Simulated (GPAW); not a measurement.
The O K edge of atom 3 in AlWO4 (Cmmm), with 1 Al at 1.89 Å and 2 W at 2.01 Å (distorted trigonal planar, site symmetry m2m), was computed in 2 ways: excited-electron core hole (neutral cell) and no core hole. Program and functional: GPAW, LDA, without spin-orbit coupling, Gaussian full width 0.9 eV up to 4 eV, rising linearly to 3.5 eV at 25 eV; cells of 6 and 30 atoms (the run without a hole in the smaller).

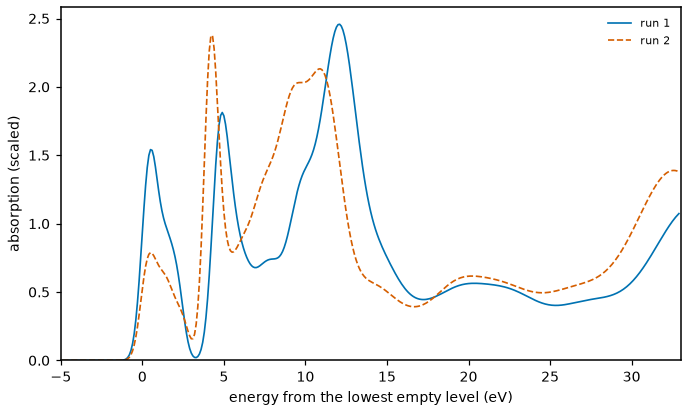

Each run is counted from its own lowest empty level or Fermi level and scaled to a mean of 1 over its first 20 eV.

**Question.** Which run is which?

Run 1: no core hole (area from −2 to 6 eV 5.8, main maxima 0.5 eV (1.54), 4.9 eV (1.81), 12.1 eV (2.46) and 20.4 eV (0.56)). Run 2: excited-electron core hole (neutral cell) (area from −2 to 6 eV 5.4, main maxima 0.5 eV (0.79), 4.3 eV (2.38), 10.9 eV (2.13) and 20.2 eV (0.62)). With each curve scaled to its own mean, the area from −2 to 6 eV with the hole is 5.4 against 5.8, and the centre of weight from −1 to 20 eV moves by -0.4 eV (first and strongest maxima below 20 eV: 0.5 eV (1.54), 4.9 eV (1.81) and 12.1 eV (2.46) without the hole, 0.5 eV (0.79), 4.3 eV (2.38) and 10.9 eV (2.13) with it); the shape changes all the same, by 51 % r.m.s.

Run times and hardware (GPAW, LDA, AlWO4, cutoff 500 eV), all on 4 MPI ranks of Arm Neoverse V2, shared host:

| run | atoms | k-mesh | spectrum's k-mesh | empty bands | core hole | wall time |
| --- | --- | --- | --- | --- | --- | --- |
| SCF | 6 | 6×6×9 | – | – | – | 13 s |
| core-level spectrum | 6 | 8×8×12 | 5×5×7 | 44 | – | 91 s |
| core-level spectrum | 30 | 3×3×3 | 4×3×4 | 204 | XCH | 14 min |

[Hosts, paths, dates, database ids (printed as entryN), source tags and the programs' standing remarks are cut or masked in the printed files.]

[Lists of maxima count a maximum above −3 eV only where it reaches 4 % of the highest in the window and stands out from its surroundings by 2 % of it (1.5 % where it reaches 55 %); shoulders and weaker maxima are passed over, and of the rest the first, up to two pre-edge ones and the few strongest are named.]
